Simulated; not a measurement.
## Run report: Mo₄S₈O₃, geometry relaxation (part 3 of 6)

Continued. System: Mo₄S₈O₃ (slab, 15 atoms in the cell). Method: DFT PBE+D3(BJ), scalar-relativistic, plane waves, PAW, no spin polarisation; cutoff 420 eV, 3×3×1 k-mesh, Gaussian smearing of 0.05 eV. The structure derives from an entry of the Crystallography Open Database. The input holds or restrains some coordinates. It belongs to a series of runs on one base structure; here: 1 O3 a cell, upright, over a bridge S-S site.

Geometry of the input (Å; fractional positions):
```
6.3059  0.0000  0.0000
-3.1529  5.4611  0.0000
0.0000  0.0000  23.3747
S  0.6667  0.3333  0.3422
S  0.6667  0.8333  0.3422
S  0.1667  0.3333  0.3422
S  0.1667  0.8333  0.3422
Mo 0.3333  0.1667  0.4093
Mo 0.3333  0.6667  0.4093
Mo 0.8333  0.1667  0.4093
Mo 0.8333  0.6667  0.4093
S  0.6667  0.3333  0.4764
S  0.6667  0.8333  0.4764
S  0.1667  0.3333  0.4764
S  0.1667  0.8333  0.4764
O  0.9167  0.0784  0.6457
O  0.9162  -0.0218  0.5942
O  0.9167  0.0833  0.5496
```

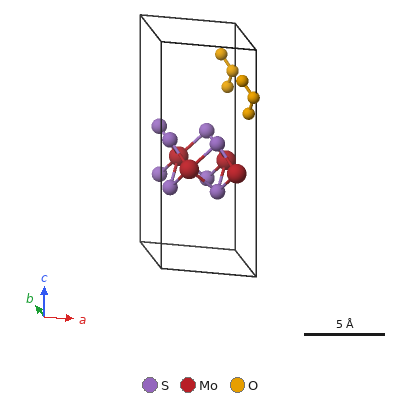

*The geometry at step 8 of the log (ball-and-stick view of the cell of the calculation, with the vacuum cut short, seen slightly off an axis).*

### Output, continued
```
  k-point 4: bands = ["-62.2147", "-62.1931", "-62.1842", "-62.1795", "-36.4995", "-36.4932", "-36.4472", "-36.3656", "-36.3242", "-36.3060", "-36.2996", "-36.2875", "-36.2852", "-36.2431", "-36.2102", "-36.1626", "-29.0128", "-22.2426", "-15.1607", "-14.4384", "-14.1921", "-14.0620", "-13.6939", "-13.6333", "-13.6159", "-13.4503", "-13.4364", "-9.6420", "-9.6190", "-9.2317", "-6.7668", "-6.7606", "-6.6807", "-6.6377", "-6.3488", "-6.3441", "-5.6363", "-5.3034", "-5.2409", "-5.2266", "-4.7423", "-4.6452", "-4.6300", "-4.3627", "-4.2261", "-4.0453", "-3.7461", "-3.7338", "-3.5452", "-3.4060", "-3.2094", "-3.1732", "-3.0924", "-2.9573", "-2.8376", "-2.6807", "-2.4099", "-2.3557", "-1.8746", "-1.8572", "-1.7020", "-1.0125", "0.8899", "0.8966", "0.9040", "0.9539", "1.0076", "1.2803", "1.3002", "1.5095", "1.5245", "2.0000", "2.0094", "2.0555", "2.1033", "2.7844"]
--- Relaxed structure (52 steps of the walk, 44 accepted, 0 SCFs on fresh bases) ---
  F+E_penalty+E_count = -28748.92669104 eV   max|allowed force component| = 5.299e-3 eV/Å
  atoms:
    - { symbol: S, position: [0.6666666666999999, 0.33333333330000003, 0.34224990749999995] }
    - { symbol: S, position: [0.6666666667000001, 0.8333333333000001, 0.34224990749999995] }
    - { symbol: S, position: [0.16666666670000002, 0.33333333330000003, 0.34224990749999995] }
    - { symbol: S, position: [0.16666666670000005, 0.8333333333000001, 0.34224990749999995] }
    - { symbol: Mo, position: [0.3333358447486257, 0.1666563633178403, 0.40938910750627294] }
    - { symbol: Mo, position: [0.33294060213309357, 0.6665451439802438, 0.4092756481814551] }
    - { symbol: Mo, position: [0.8334604103928317, 0.16685933185221177, 0.40948703051661567] }
    - { symbol: Mo, position: [0.8335547112893136, 0.6664586496414121, 0.4092828787993057] }
    - { symbol: S, position: [0.6665519034003577, 0.3334170265764604, 0.4765409095111538] }
    - { symbol: S, position: [0.6663412362535629, 0.8326827409602133, 0.47580165706117683] }
    - { symbol: S, position: [0.16700732728803966, 0.33368764330512124, 0.476474892897764] }
    - { symbol: S, position: [0.16627439858853482, 0.8327918774492207, 0.4763943220467777] }
    - { symbol: O, position: [0.5330614589163187, -0.07301229203815725, 0.5942591518366008] }
    - { symbol: O, position: [0.6844387695582539, -0.1341733463992829, 0.6140773495272179] }
    - { symbol: O, position: [0.9009202547169499, -0.0252220938293527, 0.5928456409046621] }
```

### Trajectory as extended XYZ (Å, eV, eV/Å), 50 of the 52 frames kept, from step=1 to step=52
```
15
Lattice="6.3059 0.0000 0.0000 -3.1529 5.4611 0.0000 0.0000 0.0000 23.3747" Properties=species:S:1:pos:R:3:forces:R:3 step=1 energy=-28748.06736
S     3.1529    1.8204    8.0000   -0.0118   0.0057  -0.0277
S     1.5765    4.5509    8.0000   -0.0091   0.0011  -0.0211
S     0.0000    1.8204    8.0000   -0.0081  -0.0017  -0.0110
S    -1.5765    4.5509    8.0000   -0.0327   0.0203  -0.0290
Mo    1.5765    0.9102    9.5680   -0.0559  -0.0211   0.0446
Mo    0.0000    3.6407    9.5680   -0.0070   0.0220  -0.1712
Mo    4.7294    0.9102    9.5680    0.0726  -0.0168   0.1296
Mo    3.1529    3.6407    9.5680    0.0003   0.0763   0.0807
S     3.1529    1.8204   11.1360   -0.0404   0.0275  -0.0113
S     1.5765    4.5509   11.1360   -0.5648  -0.6889  -0.9230
S     0.0000    1.8204   11.1360    0.4558   0.5401  -0.8169
S    -1.5765    4.5509   11.1360    0.0599  -0.0188  -0.0005
O     5.5332    0.4281   15.0935    0.0031  -0.4983  -1.8595
O     5.8463   -0.1188   13.8883    1.1417  -0.7250   3.7760
O     5.5177    0.4551   12.8460   -1.0027   1.2763  -0.1587
15
Lattice="6.3059 0.0000 0.0000 -3.1529 5.4611 0.0000 0.0000 0.0000 23.3747" Properties=species:S:1:pos:R:3:forces:R:3 step=2 energy=-28748.42247
S     3.1529    1.8204    8.0000    0.0650  -0.0047  -0.0206
S     1.5765    4.5509    8.0000    0.0556   0.0587  -0.1689
S     0.0000    1.8204    8.0000   -0.0319  -0.1477  -0.1982
S    -1.5765    4.5509    8.0000   -0.2036   0.0897  -0.2932
Mo    1.5799    0.9067    9.5634    0.0026   0.0554   0.0047
Mo   -0.0131    3.6419    9.5399    0.0646  -0.0336   0.0205
Mo    4.7315    0.9075    9.5719   -0.0650   0.0073  -0.0508
Mo    3.1544    3.6418    9.5670   -0.0662  -0.0564  -0.0112
S     3.1498    1.8221   11.1340    0.0625  -0.0256   0.0331
S     1.5390    4.5139   11.1021    0.0631   0.0032  -0.1428
S     0.0182    1.8436   11.1044    0.0192   0.0810  -0.1565
S    -1.5690    4.5476   11.1311   -0.0824   0.0147   0.0305
O     5.4661    0.3946   15.1601    0.8476  -0.8564  -1.5418
O     5.9942   -0.0596   14.0001   -0.7024   0.8714   2.4191
O     5.5023    0.4527   12.9490   -0.0296  -0.0566   0.0724
15
Lattice="6.3059 0.0000 0.0000 -3.1529 5.4611 0.0000 0.0000 0.0000 23.3747" Properties=species:S:1:pos:R:3:forces:R:3 step=3 energy=-28748.57866
S     3.1529    1.8204    8.0000    0.0282  -0.0207  -0.0423
S     1.5765    4.5509    8.0000    0.0417   0.0315  -0.1521
S     0.0000    1.8204    8.0000   -0.0200  -0.1037  -0.1552
S    -1.5765    4.5509    8.0000   -0.1579   0.0738  -0.1872
Mo    1.5790    0.9100    9.5663   -0.0078  -0.0385  -0.0024
Mo   -0.0083    3.6416    9.5468   -0.0544  -0.0065   0.0319
Mo    4.7289    0.9080    9.5690    0.0081  -0.0131   0.0152
Mo    3.1519    3.6374    9.5668    0.0200   0.0289  -0.0045
S     3.1552    1.8191   11.1383   -0.0077  -0.0118   0.0021
S     1.5518    4.5220   11.1067    0.0433   0.0171  -0.0353
S     0.0107    1.8371   11.1097    0.0177   0.0959  -0.0654
S    -1.5774    4.5485   11.1327    0.0128  -0.0016  -0.0012
O     5.4461    0.3663   15.2838    1.0278  -0.6282  -1.3120
O     6.0799    0.0113   14.1601   -1.2386   0.7812   1.6964
O     5.5280    0.4224   13.0779    0.2877  -0.2052   0.2128
15
Lattice="6.3059 0.0000 0.0000 -3.1529 5.4611 0.0000 0.0000 0.0000 23.3747" Properties=species:S:1:pos:R:3:forces:R:3 step=4 energy=-28748.71551
S     3.1529    1.8204    8.0000    0.0304  -0.0223   0.0272
S     1.5765    4.5509    8.0000    0.0384   0.0338  -0.0629
S     0.0000    1.8204    8.0000   -0.0160  -0.0641  -0.0611
S    -1.5765    4.5509    8.0000   -0.1173   0.0652  -0.0895
Mo    1.5778    0.9110    9.5696   -0.0002  -0.0250  -0.0146
Mo   -0.0059    3.6432    9.5548   -0.0498   0.0072   0.0191
Mo    4.7303    0.9086    9.5728    0.0070  -0.0070  -0.0136
Mo    3.1524    3.6386    9.5696    0.0220   0.0200  -0.0094
S     3.1568    1.8185   11.1403   -0.0235  -0.0007   0.0025
S     1.5604    4.5288   11.1201    0.0304   0.0366  -0.0579
S     0.0088    1.8401   11.1209    0.0051  -0.0173  -0.0346
S    -1.5784    4.5511   11.1383    0.0270  -0.0099  -0.0434
O     5.4701    0.3280   15.4405    0.6085  -0.3661  -0.8093
O     6.1127   -0.0172   14.3553   -0.7467   0.4593   0.9375
O     5.5961    0.3678   13.2410    0.1863  -0.1106   0.2141
15
Lattice="6.3059 0.0000 0.0000 -3.1529 5.4611 0.0000 0.0000 0.0000 23.3747" Properties=species:S:1:pos:R:3:forces:R:3 step=5 energy=-28748.78303
S     3.1529    1.8204    8.0000    0.0274  -0.0104   0.0375
S     1.5765    4.5509    8.0000    0.0303   0.0329  -0.0123
S     0.0000    1.8204    8.0000   -0.0117  -0.0347  -0.0197
S    -1.5765    4.5509    8.0000   -0.0691   0.0434  -0.0515
Mo    1.5777    0.9105    9.5695   -0.0090   0.0038  -0.0071
Mo   -0.0041    3.6431    9.5609   -0.0003   0.0173  -0.0103
Mo    4.7304    0.9104    9.5729    0.0171  -0.0150  -0.0282
Mo    3.1541    3.6402    9.5699   -0.0056   0.0048  -0.0084
S     3.1556    1.8187   11.1397   -0.0153   0.0121   0.0080
S     1.5691    4.5387   11.1267    0.0042   0.0037  -0.0426
S     0.0073    1.8363   11.1275    0.0002  -0.0312  -0.0238
S    -1.5760    4.5523   11.1385    0.0124  -0.0177  -0.0224
O     5.4748    0.2946   15.5886   -0.0298   0.0091  -0.0474
O     6.1365   -0.0138   14.5448    0.0524  -0.0306   0.0793
O     5.6524    0.3340   13.4012   -0.0044   0.0133   0.1483
15
Lattice="6.3059 0.0000 0.0000 -3.1529 5.4611 0.0000 0.0000 0.0000 23.3747" Properties=species:S:1:pos:R:3:forces:R:3 step=6 energy=-28748.79856
S     3.1529    1.8204    8.0000    0.0284  -0.0111   0.0166
S     1.5765    4.5509    8.0000    0.0333   0.0253  -0.0144
S     0.0000    1.8204    8.0000   -0.0020  -0.0332  -0.0202
S    -1.5765    4.5509    8.0000   -0.0332   0.0213  -0.0497
Mo    1.5786    0.9096    9.5682   -0.0188  -0.0016   0.0196
Mo   -0.0012    3.6417    9.5627    0.0097   0.0058   0.0017
Mo    4.7306    0.9102    9.5715    0.0133  -0.0128   0.0048
Mo    3.1551    3.6398    9.5686   -0.0108   0.0176   0.0213
S     3.1539    1.8197   11.1391    0.0049  -0.0001  -0.0037
S     1.5740    4.5423   11.1300   -0.0134  -0.0065  -0.0492
S     0.0075    1.8296   11.1303   -0.0053  -0.0133  -0.0207
S    -1.5712    4.5488   11.1366   -0.0284   0.0132   0.0016
O     5.4447    0.2923   15.7272    0.0213  -0.0385   0.0678
O     6.0768   -0.0215   14.6689   -0.1178   0.0967  -0.0551
O     5.5743    0.3638   13.5459    0.1189  -0.0628   0.0797
15
Lattice="6.3059 0.0000 0.0000 -3.1529 5.4611 0.0000 0.0000 0.0000 23.3747" Properties=species:S:1:pos:R:3:forces:R:3 step=7 energy=-28748.80712
S     3.1529    1.8204    8.0000    0.0301  -0.0067   0.0157
S     1.5765    4.5509    8.0000    0.0235   0.0151  -0.0129
S     0.0000    1.8204    8.0000    0.0011  -0.0322  -0.0217
S    -1.5765    4.5509    8.0000   -0.0179   0.0083  -0.0530
Mo    1.5782    0.9083    9.5672   -0.0081   0.0165   0.0264
Mo   -0.0014    3.6407    9.5640    0.0400  -0.0158   0.0027
Mo    4.7315    0.9092    9.5705   -0.0280   0.0112   0.0131
Mo    3.1553    3.6413    9.5682   -0.0252  -0.0112   0.0221
S     3.1518    1.8211   11.1367    0.0299  -0.0133   0.0059
S     1.5735    4.5443   11.1316    0.0147  -0.0003  -0.0221
S     0.0069    1.8237   11.1327   -0.0162   0.0112  -0.0191
S    -1.5693    4.5476   11.1361   -0.0555   0.0236   0.0163
O     5.4250    0.2619   15.8874   -0.0660   0.0162   0.1089
O     6.0659    0.0105   14.8195    0.0801  -0.0412  -0.0101
O     5.5405    0.3749   13.7089   -0.0023   0.0185  -0.0724
15
Lattice="6.3059 0.0000 0.0000 -3.1529 5.4611 0.0000 0.0000 0.0000 23.3747" Properties=species:S:1:pos:R:3:forces:R:3 step=8 energy=-28748.80266 accepted=F
S     3.1529    1.8204    8.0000   -0.1166   0.0394   0.1146
S     1.5765    4.5509    8.0000   -0.0348   0.0375   0.0339
S     0.0000    1.8204    8.0000   -0.0444   0.0088   0.0502
S    -1.5765    4.5509    8.0000   -0.1273   0.0820   0.0856
Mo    1.5680    0.9137    9.5803    0.0616   0.0276  -0.2370
Mo   -0.0091    3.6461    9.5655   -0.0702   0.0591  -0.0066
Mo    4.7203    0.9150    9.5697    0.0854  -0.0274  -0.0224
Mo    3.1455    3.6447    9.5765    0.0491  -0.0459  -0.1608
S     3.1472    1.8229   11.1448   -0.0119   0.0094  -0.0005
S     1.5612    4.5520   11.1287    0.0402   0.0099   0.0995
S    -0.0120    1.8402   11.1300    0.0267  -0.0774   0.0844
S    -1.5971    4.5626   11.1467    0.1528  -0.1065  -0.0424
O     5.3354    0.1704   15.9269   -0.0038   0.0419  -0.2330
O     6.1276    0.0357   14.9351    0.0714  -0.0628   0.0316
O     5.7005    0.3408   13.7617   -0.0787   0.0047   0.2031
15
Lattice="6.3059 0.0000 0.0000 -3.1529 5.4611 0.0000 0.0000 0.0000 23.3747" Properties=species:S:1:pos:R:3:forces:R:3 step=9 energy=-28748.81078
S     3.1529    1.8204    8.0000    0.0190  -0.0040   0.0209
S     1.5765    4.5509    8.0000    0.0218   0.0164  -0.0091
S     0.0000    1.8204    8.0000   -0.0009  -0.0242  -0.0167
S    -1.5765    4.5509    8.0000   -0.0233   0.0126  -0.0375
Mo    1.5774    0.9091    9.5681   -0.0019   0.0082   0.0143
Mo   -0.0013    3.6413    9.5645    0.0189  -0.0085   0.0038
Mo    4.7308    0.9097    9.5703   -0.0217   0.0074   0.0091
Mo    3.1544    3.6413    9.5688   -0.0108  -0.0062   0.0153
S     3.1521    1.8207   11.1374    0.0199  -0.0087   0.0041
S     1.5735    4.5456   11.1323    0.0160   0.0003  -0.0153
S     0.0048    1.8252   11.1323   -0.0015   0.0024  -0.0090
S    -1.5712    4.5486   11.1370   -0.0382   0.0160   0.0035
O     5.3608    0.2525   15.8823   -0.0449   0.0095   0.0391
O     6.0607   -0.0285   14.8582    0.0420  -0.0184  -0.0143
O     5.6219    0.3476   13.7125    0.0054  -0.0025  -0.0084
15
Lattice="6.3059 0.0000 0.0000 -3.1529 5.4611 0.0000 0.0000 0.0000 23.3747" Properties=species:S:1:pos:R:3:forces:R:3 step=10 energy=-28748.81199
S     3.1529    1.8204    8.0000    0.0006  -0.0007   0.0267
S     1.5765    4.5509    8.0000    0.0141   0.0179  -0.0002
S     0.0000    1.8204    8.0000   -0.0054  -0.0113  -0.0043
S    -1.5765    4.5509    8.0000   -0.0328   0.0207  -0.0122
Mo    1.5765    0.9103    9.5696    0.0023  -0.0038  -0.0179
Mo   -0.0018    3.6423    9.5654   -0.0082   0.0037   0.0015
Mo    4.7292    0.9107    9.5700    0.0052  -0.0061   0.0019
Mo    3.1530    3.6409    9.5697    0.0067   0.0051  -0.0089
S     3.1526    1.8203   11.1391    0.0028  -0.0021   0.0006
S     1.5739    4.5472   11.1324    0.0075  -0.0007   0.0025
S     0.0023    1.8269   11.1318    0.0053  -0.0056   0.0134
S    -1.5764    4.5511   11.1380    0.0098  -0.0075  -0.0075
O     5.2674    0.2340   15.8755    0.1439  -0.0481  -0.2451
O     6.0594   -0.0461   14.9109   -0.1990   0.0963  -0.0160
O     5.7049    0.3013   13.7209    0.0475  -0.0580   0.2656
15
Lattice="6.3059 0.0000 0.0000 -3.1529 5.4611 0.0000 0.0000 0.0000 23.3747" Properties=species:S:1:pos:R:3:forces:R:3 step=11 energy=-28748.81537
S     3.1529    1.8204    8.0000    0.0104  -0.0048   0.0187
S     1.5765    4.5509    8.0000    0.0215   0.0148  -0.0025
S     0.0000    1.8204    8.0000    0.0016  -0.0060  -0.0099
S    -1.5765    4.5509    8.0000   -0.0170   0.0113  -0.0202
Mo    1.5771    0.9096    9.5684    0.0056   0.0044  -0.0037
Mo   -0.0007    3.6423    9.5659    0.0013  -0.0084  -0.0087
Mo    4.7305    0.9102    9.5696   -0.0105   0.0062  -0.0072
Mo    3.1541    3.6409    9.5690   -0.0002  -0.0039   0.0037
S     3.1533    1.8194   11.1378    0.0032   0.0012   0.0063
S     1.5770    4.5484   11.1329    0.0013   0.0051   0.0196
S     0.0031    1.8257   11.1314    0.0053   0.0016   0.0150
S    -1.5744    4.5498   11.1373   -0.0038   0.0058  -0.0020
O     5.1485    0.1426   15.8796    0.0100  -0.0171  -0.0424
O     5.9882   -0.1485   14.9669   -0.0326   0.0505  -0.0652
O     5.7724    0.3125   13.7865    0.0041  -0.0609   0.0987
15
Lattice="6.3059 0.0000 0.0000 -3.1529 5.4611 0.0000 0.0000 0.0000 23.3747" Properties=species:S:1:pos:R:3:forces:R:3 step=12 energy=-28748.81466 accepted=F
S     3.1529    1.8204    8.0000    0.0087  -0.0020   0.0234
S     1.5765    4.5509    8.0000    0.0233   0.0179   0.0038
S     0.0000    1.8204    8.0000    0.0018  -0.0027  -0.0059
S    -1.5765    4.5509    8.0000   -0.0178   0.0134  -0.0110
Mo    1.5772    0.9102    9.5688    0.0051  -0.0018  -0.0063
Mo   -0.0003    3.6425    9.5661   -0.0063   0.0049  -0.0034
Mo    4.7302    0.9107    9.5699   -0.0004  -0.0050  -0.0068
Mo    3.1538    3.6409    9.5696    0.0035   0.0001  -0.0048
S     3.1538    1.8190   11.1387   -0.0057   0.0082   0.0023
S     1.5776    4.5494   11.1337   -0.0004  -0.0111  -0.0028
S     0.0031    1.8270   11.1316    0.0023  -0.0134   0.0312
S    -1.5752    4.5506   11.1374    0.0039  -0.0026  -0.0050
O     5.0180    0.0106   15.8193    0.3059  -0.0937  -0.1340
O     5.9734   -0.1701   14.9850   -0.4836   0.2024  -0.1571
O     5.7708    0.2225   13.7722    0.1595  -0.1144   0.2763
15
Lattice="6.3059 0.0000 0.0000 -3.1529 5.4611 0.0000 0.0000 0.0000 23.3747" Properties=species:S:1:pos:R:3:forces:R:3 step=13 energy=-28748.81791
S     3.1529    1.8204    8.0000    0.0094  -0.0040   0.0222
S     1.5765    4.5509    8.0000    0.0215   0.0154   0.0014
S     0.0000    1.8204    8.0000    0.0013  -0.0080  -0.0068
S    -1.5765    4.5509    8.0000   -0.0172   0.0122  -0.0160
Mo    1.5771    0.9098    9.5687    0.0044   0.0016  -0.0041
Mo   -0.0007    3.6420    9.5659    0.0008  -0.0028  -0.0011
Mo    4.7303    0.9104    9.5699   -0.0058   0.0029  -0.0042
Mo    3.1540    3.6409    9.5693    0.0017  -0.0012   0.0012
S     3.1533    1.8195   11.1383    0.0015   0.0008   0.0023
S     1.5771    4.5486   11.1330    0.0008   0.0007   0.0110
S     0.0031    1.8257   11.1323    0.0053   0.0009   0.0070
S    -1.5743    4.5498   11.1373   -0.0039   0.0035  -0.0044
O     5.0744    0.0946   15.8381   -0.0105  -0.0086  -0.0143
O     5.9575   -0.1733   14.9606   -0.0075   0.0159  -0.0449
O     5.7724    0.2738   13.7711   -0.0018  -0.0293   0.0508
15
Lattice="6.3059 0.0000 0.0000 -3.1529 5.4611 0.0000 0.0000 0.0000 23.3747" Properties=species:S:1:pos:R:3:forces:R:3 step=15 energy=-28748.82318
S     3.1529    1.8204    8.0000    0.0146  -0.0024   0.0220
S     1.5765    4.5509    8.0000    0.0224   0.0165   0.0072
S     0.0000    1.8204    8.0000    0.0024  -0.0067  -0.0041
S    -1.5765    4.5509    8.0000   -0.0122   0.0107  -0.0150
Mo    1.5777    0.9101    9.5684    0.0000   0.0013   0.0021
Mo   -0.0004    3.6418    9.5662    0.0011   0.0003   0.0009
Mo    4.7305    0.9105    9.5701    0.0006  -0.0006   0.0014
Mo    3.1543    3.6409    9.5694   -0.0021  -0.0004   0.0011
S     3.1539    1.8195   11.1386   -0.0016   0.0003   0.0004
S     1.5778    4.5489   11.1334   -0.0002   0.0016  -0.0029
S     0.0040    1.8256   11.1333   -0.0019  -0.0017  -0.0028
S    -1.5742    4.5503   11.1365   -0.0013   0.0007   0.0023
O     4.8919   -0.0447   15.7561    0.0834  -0.0255  -0.1156
O     5.8463   -0.2782   14.9409   -0.0935   0.0588  -0.0441
O     5.7584    0.2193   13.7581   -0.0116  -0.0529   0.1471
15
Lattice="6.3059 0.0000 0.0000 -3.1529 5.4611 0.0000 0.0000 0.0000 23.3747" Properties=species:S:1:pos:R:3:forces:R:3 step=16 energy=-28748.82664
S     3.1529    1.8204    8.0000    0.0145  -0.0017   0.0222
S     1.5765    4.5509    8.0000    0.0214   0.0165   0.0086
S     0.0000    1.8204    8.0000    0.0022  -0.0066  -0.0032
S    -1.5765    4.5509    8.0000   -0.0121   0.0112  -0.0141
Mo    1.5778    0.9102    9.5684   -0.0015   0.0005   0.0021
Mo   -0.0005    3.6417    9.5663    0.0008   0.0008   0.0027
Mo    4.7304    0.9106    9.5701    0.0035  -0.0035   0.0048
Mo    3.1543    3.6409    9.5695   -0.0026   0.0008  -0.0013
S     3.1539    1.8195   11.1388   -0.0033   0.0003   0.0002
S     1.5778    4.5491   11.1329    0.0011  -0.0037  -0.0122
S     0.0040    1.8254   11.1336   -0.0026  -0.0022  -0.0013
S    -1.5744    4.5505   11.1364   -0.0001  -0.0013   0.0030
O     4.7508   -0.1626   15.6774    0.2252  -0.0273  -0.2383
O     5.7640   -0.3451   14.9144   -0.2138   0.0786  -0.0125
O     5.7280    0.1700   13.7348   -0.0356  -0.0615   0.2376
```

The PBE+D3(BJ) relaxation behind this (15 atoms in its input) needed 11 min of wall time on 4 threads of Intel Xeon Platinum 8488C (Sapphire Rapids), with a peak memory of 1.7 GiB. The command was `dft run input.yaml --threads 4 --pin off --max-ram 10240MiB --backend cpu --events-out ev --progress --plain --runs-dir out`. The host was shared, so the time is rough. The program was a development build.
